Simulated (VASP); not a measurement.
# The band structure of SbAs, by element

SbAs in the trigonal space group R3̄m, with a = 4.025 Å and c = 10.837 Å. A PBEsol calculation by VASP (12 × 12 × 12 k-points). The size of the dots shows how much of each state lies on each element, as shares of the weight projected on atoms.

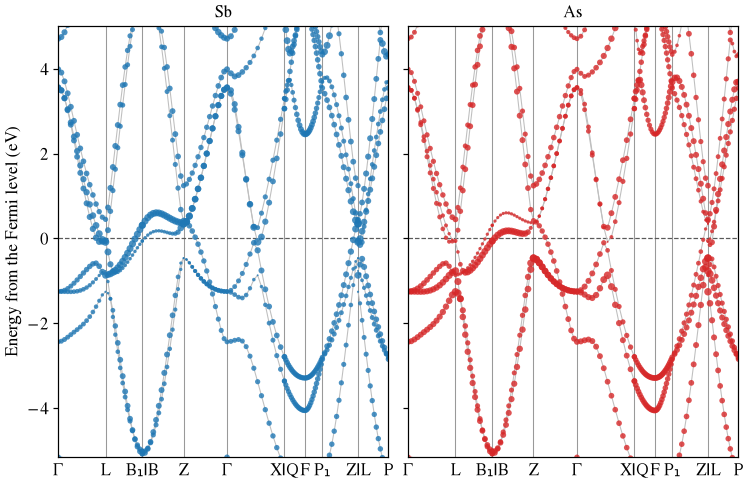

Within 0.3 eV of the Fermi level the states on these lines have 55 % of their weight on Sb and 45 % on As. The run leaves out spin–orbit coupling, which for Sb splits and shifts bands noticeably.

Measured cost: 37 s on 2 MPI ranks of Intel Xeon 6975P-C (Granite Rapids), shared host (VASP, SCF and bands, PBEsol, SbAs, 2 atoms, k-mesh 12×12×12, cutoff 400 eV).
